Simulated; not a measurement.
**C2H7ClZn: geometry relaxation (part 1 of 2)**

System: C2H7ClZn.
Method: RKS PBE0-D4/def2-TZVP.

The geometry is a transition state displaced along its imaginary mode. The reaction was set up to form Zn1–Cl5 and C2–H4 and to break Zn1–C2 and H4–Cl5 (atoms counted from 1 in the order of the input); sticks are drawn by distance alone. Figures and captions count atoms from 1; the log counts them from 0 in places.

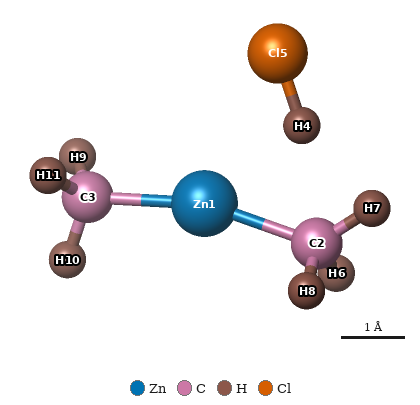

Figure 1. The input geometry (ball-and-stick view, seen at a tilt; atoms are numbered from 1 in the order of the input). Sticks mark near contacts. Bond lengths as drawn: Cl–H 1.23 Å, C–H 1.09 to 1.11 Å and C–Zn 1.95 to 1.96 Å.

**The input**
```yaml
crystal:
  periodic: [false, false, false]
  atoms:
    - {symbol: Zn, position_ang: [-0.035389, -0.204862, -0.117111]}
    - {symbol: C, position_ang: [1.389558, 0.999208, 0.482948]}
    - {symbol: C, position_ang: [-1.024441, -1.689842, -0.915192]}
    - {symbol: H, position_ang: [-0.389793, 1.578206, 0.954993]}
    - {symbol: Cl, position_ang: [-1.593207, 1.735631, 1.136397]}
    - {symbol: H, position_ang: [1.910794, 1.259671, -0.440498]}
    - {symbol: H, position_ang: [1.318444, 1.950860, 1.047230]}
    - {symbol: H, position_ang: [2.027560, 0.357679, 1.094776]}
    - {symbol: H, position_ang: [-1.722142, -1.361197, -1.688455]}
    - {symbol: H, position_ang: [-0.296711, -2.361283, -1.381171]}
    - {symbol: H, position_ang: [-1.584574, -2.263971, -0.173917]}
basis:
  gaussian: {orbitals: def2-TZVP}
hamiltonian: {xc: pbe0, dispersion: d4}
relax: {f_tol: 0.005, max_steps: 200}
```

Command:
```bash
dft run in.yaml --threads 8 --pin off --events-out ev --progress --plain --max-ram 19148MiB
```

**What the program printed**
```
Functional definition: PBE0
  name "PBE0"
  cite "Adamo & Barone, J. Chem. Phys. 110, 6158 (1999) doi:10.1063/1.478522"
  cite "Perdew, Burke & Ernzerhof, Phys. Rev. Lett. 77, 3865 (1996) doi:10.1103/PhysRevLett.77.3865"
  parent pbe
  parameter a = 0.25
  parameter kappa = 0.804
  parameter beta = 0.06672455060314922
  exchange = (1 - a)*pbe_x(kappa = kappa, mu = beta*pi^2/3) + a*exact_x
  correlation = pbe_c(beta = beta)
1477 factors; their error is unknown
mean field evaluation 1: about -63105.2922 eV, gradient 8.0e1 eV
mean field evaluation 2: about -63096.7762 eV, gradient 1.1e2 eV
mean field evaluation 4: about -63117.7405 eV, gradient 5.6e0 eV
mean field evaluation 8: about -63117.7963 eV, gradient 2.4e-1 eV
mean field evaluation 16: about -63117.9076 eV, gradient 2.4e-4 eV
mean field -63117.90761486 eV, -2319.5403219916 hartree, gradient 6.6e-5 eV, S^2 0.000000; 0 other end points of the search recorded, 0 dependent functions left out
the calculation of the forces begins
reference -63117.90764892 eV, -2319.5403232433 hartree; 33, 33 occupied and 156, 156 virtual orbitals, 1477 factors
relax step   1: F+E_penalty+E_count = -63118.07233261 eV  Δ(F+E_penalty+E_count) = +0.000e0 eV  max|allowed force component| = 3.449e0 eV/Å  Δτ_max = 0.0000 Å  (28 SCF iters, accepted)
these checks for a lower state are left out or cut short: starts, cluster_reference, orbital_swaps, neighbouring_geometries, increment
1477 factors; their error is unknown
mean field -63118.16929327 eV, -2319.5499384960 hartree, gradient 2.1e-5 eV, S^2 0.000000; 0 other end points of the search recorded, 0 dependent functions left out
[... from here on the field's lines of each further geometry are left out, up to the last ...]
relax step   2: F+E_penalty+E_count = -63118.32857369 eV  Δ(F+E_penalty+E_count) = -2.562e-1 eV  max|allowed force component| = 7.324e-1 eV/Å  Δτ_max = 0.1930 Å  (30 SCF iters, accepted)
relax step   3: F+E_penalty+E_count = -63118.35754660 eV  Δ(F+E_penalty+E_count) = -2.897e-2 eV  max|allowed force component| = 3.678e-1 eV/Å  Δτ_max = 0.1417 Å  (30 SCF iters, accepted)
relax step   4: F+E_penalty+E_count = -63118.38010274 eV  Δ(F+E_penalty+E_count) = -2.256e-2 eV  max|allowed force component| = 7.424e-1 eV/Å  Δτ_max = 0.1914 Å  (31 SCF iters, accepted)
relax step   5: F+E_penalty+E_count = -63118.38508982 eV  Δ(F+E_penalty+E_count) = -4.987e-3 eV  max|allowed force component| = 6.749e-1 eV/Å  Δτ_max = 0.1365 Å  (30 SCF iters, accepted)
relax step   6: F+E_penalty+E_count = -63118.39735825 eV  Δ(F+E_penalty+E_count) = -1.227e-2 eV  max|allowed force component| = 1.570e-1 eV/Å  Δτ_max = 0.1214 Å  (31 SCF iters, accepted)
relax step   7: F+E_penalty+E_count = -63118.39996012 eV  Δ(F+E_penalty+E_count) = -2.602e-3 eV  max|allowed force component| = 7.372e-2 eV/Å  Δτ_max = 0.0571 Å  (31 SCF iters, accepted)
relax step   8: F+E_penalty+E_count = -63118.40043262 eV  Δ(F+E_penalty+E_count) = -4.725e-4 eV  max|allowed force component| = 8.431e-2 eV/Å  Δτ_max = 0.0268 Å  (32 SCF iters, accepted)
relax step   9: F+E_penalty+E_count = -63118.40110580 eV  Δ(F+E_penalty+E_count) = -6.732e-4 eV  max|allowed force component| = 1.216e-1 eV/Å  Δτ_max = 0.0374 Å  (30 SCF iters, accepted)
relax step  10: F+E_penalty+E_count = -63118.39486167 eV  Δ(F+E_penalty+E_count) = +6.244e-3 eV  max|allowed force component| = 5.940e-1 eV/Å  Δτ_max = 0.1953 Å  (30 SCF iters, rejected (line search))
relax step  11: F+E_penalty+E_count = -63118.40345403 eV  Δ(F+E_penalty+E_count) = -2.348e-3 eV  max|allowed force component| = 3.774e-2 eV/Å  Δτ_max = 0.0759 Å  (30 SCF iters, accepted)
relax step  12: F+E_penalty+E_count = -63118.40434395 eV  Δ(F+E_penalty+E_count) = -8.899e-4 eV  max|allowed force component| = 2.927e-1 eV/Å  Δτ_max = 0.0990 Å  (30 SCF iters, accepted)
relax step  13: F+E_penalty+E_count = -63118.40747537 eV  Δ(F+E_penalty+E_count) = -3.131e-3 eV  max|allowed force component| = 1.063e-1 eV/Å  Δτ_max = 0.0430 Å  (30 SCF iters, accepted)
relax step  14: F+E_penalty+E_count = -63118.40572505 eV  Δ(F+E_penalty+E_count) = +1.750e-3 eV  max|allowed force component| = 3.898e-1 eV/Å  Δτ_max = 0.1855 Å  (30 SCF iters, rejected (line search))
relax step  15: F+E_penalty+E_count = -63118.41195554 eV  Δ(F+E_penalty+E_count) = -4.480e-3 eV  max|allowed force component| = 8.000e-2 eV/Å  Δτ_max = 0.0886 Å  (30 SCF iters, accepted)
relax step  16: F+E_penalty+E_count = -63118.41604607 eV  Δ(F+E_penalty+E_count) = -4.091e-3 eV  max|allowed force component| = 1.281e-1 eV/Å  Δτ_max = 0.0994 Å  (30 SCF iters, accepted)
relax step  17: F+E_penalty+E_count = -63118.41607974 eV  Δ(F+E_penalty+E_count) = -3.367e-5 eV  max|allowed force component| = 3.608e-1 eV/Å  Δτ_max = 0.1463 Å  (30 SCF iters, accepted)
relax step  18: F+E_penalty+E_count = -63118.42585393 eV  Δ(F+E_penalty+E_count) = -9.774e-3 eV  max|allowed force component| = 2.448e-1 eV/Å  Δτ_max = 0.1350 Å  (30 SCF iters, accepted)
relax step  19: F+E_penalty+E_count = -63118.43200189 eV  Δ(F+E_penalty+E_count) = -6.148e-3 eV  max|allowed force component| = 6.605e-2 eV/Å  Δτ_max = 0.1108 Å  (30 SCF iters, accepted)
relax step  20: F+E_penalty+E_count = -63118.43552809 eV  Δ(F+E_penalty+E_count) = -3.526e-3 eV  max|allowed force component| = 6.662e-2 eV/Å  Δτ_max = 0.0978 Å  (30 SCF iters, accepted)
relax step  21: F+E_penalty+E_count = -63118.41562531 eV  Δ(F+E_penalty+E_count) = +1.990e-2 eV  max|allowed force component| = 9.149e-1 eV/Å  Δτ_max = 0.1960 Å  (31 SCF iters, rejected (line search))
relax step  22: F+E_penalty+E_count = -63118.43676330 eV  Δ(F+E_penalty+E_count) = -1.235e-3 eV  max|allowed force component| = 8.321e-3 eV/Å  Δτ_max = 0.0513 Å  (31 SCF iters, accepted)
relax step  23: F+E_penalty+E_count = -63118.43655529 eV  Δ(F+E_penalty+E_count) = +2.080e-4 eV  max|allowed force component| = 1.346e-1 eV/Å  Δτ_max = 0.0976 Å  (30 SCF iters, rejected (line search))
relax step  24: F+E_penalty+E_count = -63118.43726317 eV  Δ(F+E_penalty+E_count) = -4.999e-4 eV  max|allowed force component| = 2.354e-2 eV/Å  Δτ_max = 0.0476 Å  (31 SCF iters, accepted)
relax step  25: F+E_penalty+E_count = -63118.43736887 eV  Δ(F+E_penalty+E_count) = -1.057e-4 eV  max|allowed force component| = 1.266e-2 eV/Å  Δτ_max = 0.0338 Å  (31 SCF iters, accepted)
relax step  26: F+E_penalty+E_count = -63118.43735823 eV  Δ(F+E_penalty+E_count) = +1.064e-5 eV  max|allowed force component| = 1.292e-2 eV/Å  Δτ_max = 0.0190 Å  (31 SCF iters, rejected (line search))
relax step  27: F+E_penalty+E_count = -63118.43740158 eV  Δ(F+E_penalty+E_count) = -3.271e-5 eV  max|allowed force component| = 9.576e-4 eV/Å  Δτ_max = 0.0084 Å  (32 SCF iters, accepted)
relax step  28: F+E_penalty+E_count = -63118.43741075 eV  Δ(F+E_penalty+E_count) = -9.166e-6 eV  max|allowed force component| = 2.039e-3 eV/Å  Δτ_max = 0.0062 Å  (32 SCF iters, accepted)
relax step  29: F+E_penalty+E_count = -63118.43742057 eV  Δ(F+E_penalty+E_count) = -9.822e-6 eV  max|allowed force component| = 2.503e-3 eV/Å  Δτ_max = 0.0112 Å  (32 SCF iters, accepted)
relax step  30: F+E_penalty+E_count = -63118.43742867 eV  Δ(F+E_penalty+E_count) = -8.104e-6 eV  max|allowed force component| = 5.457e-3 eV/Å  Δτ_max = 0.0128 Å  (32 SCF iters, accepted)
relax step  31: F+E_penalty+E_count = -63118.43743479 eV  Δ(F+E_penalty+E_count) = -6.116e-6 eV  max|allowed force component| = 6.716e-3 eV/Å  Δτ_max = 0.0069 Å  (32 SCF iters, accepted)
relax step  32: F+E_penalty+E_count = -63118.43744495 eV  Δ(F+E_penalty+E_count) = -1.016e-5 eV  max|allowed force component| = 8.623e-3 eV/Å  Δτ_max = 0.0134 Å  (31 SCF iters, accepted)
relax step  33: F+E_penalty+E_count = -63118.43745190 eV  Δ(F+E_penalty+E_count) = -6.957e-6 eV  max|allowed force component| = 1.010e-2 eV/Å  Δτ_max = 0.0102 Å  (32 SCF iters, accepted)
relax step  34: F+E_penalty+E_count = -63118.43745566 eV  Δ(F+E_penalty+E_count) = -3.763e-6 eV  max|allowed force component| = 9.797e-3 eV/Å  Δτ_max = 0.0104 Å  (33 SCF iters, accepted)
relax step  35: F+E_penalty+E_count = -63118.43746204 eV  Δ(F+E_penalty+E_count) = -6.377e-6 eV  max|allowed force component| = 9.748e-3 eV/Å  Δτ_max = 0.0100 Å  (32 SCF iters, accepted)
relax step  36: F+E_penalty+E_count = -63118.43746674 eV  Δ(F+E_penalty+E_count) = -4.701e-6 eV  max|allowed force component| = 7.368e-3 eV/Å  Δτ_max = 0.0019 Å  (23 SCF iters, accepted)
the calculation of the forces begins
reference -63118.28315990 eV, -2319.5541230175 hartree; 33, 33 occupied and 156, 156 virtual orbitals, 1477 factors
relax step  37: F+E_penalty+E_count = -63118.43747358 eV  Δ(F+E_penalty+E_count) = -6.839e-6 eV  max|allowed force component| = 2.070e-3 eV/Å  Δτ_max = 0.0071 Å  (32 SCF iters, accepted)
1477 factors; their error is unknown
mean field evaluation 288: about -63118.2831 eV, gradient 5.5e-5 eV
```

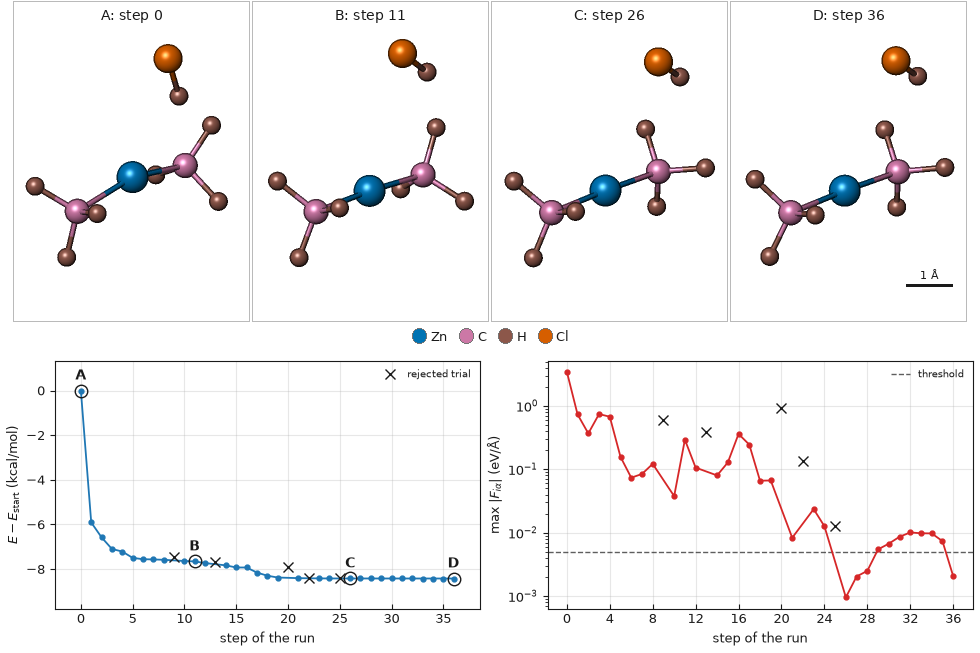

Figure 2. Frames of the relaxation (ball-and-stick view, seen at a tilt) above the curves, on which the letters mark them (the first geometry is step 0 here and step 1 in the log).

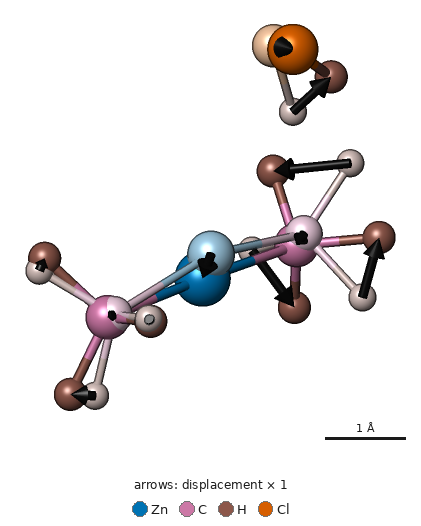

Figure 3. Start (faint) and end (solid) with the displacements as black arrows, at true length (ball-and-stick view, seen at a tilt). The two geometries are laid on each other by the best rigid fit. The largest move after the best rigid fit is that of H7, 1.03 Å. By element the largest moves are H 1.03 Å, Cl 0.50 Å, Zn 0.37 Å, C 0.21 Å. Among the contacts that change: H4–Cl5 1.227 → 1.283 Å, Zn1–C3 1.955 → 1.941 Å, C2–H7 1.109 → 1.095 Å, Zn1–C2 1.960 → 1.952 Å. Among the angles that change: Zn1–C2–H7 129.5° → 111.6°, C2–Zn1–C3 163.7° → 177.6°, Zn1–C2–H8 103.6° → 111.6°. The energy falls by 8.42 kcal/mol in 36 geometry steps. The largest force component goes from 3.4 to 0.0021 eV/Å. The line search rejected the trial steps at points 9, 13, 20, 22, 25 (counted from 0) and went back. (Atoms are counted from 1 in the order of the input.)

Cost: the PBE0-D4/def2-TZVP run behind this (11 atoms in its input) took 76 s (wall time) on 8 threads of Arm Neoverse V1. The host was shared, and the program was a development build.
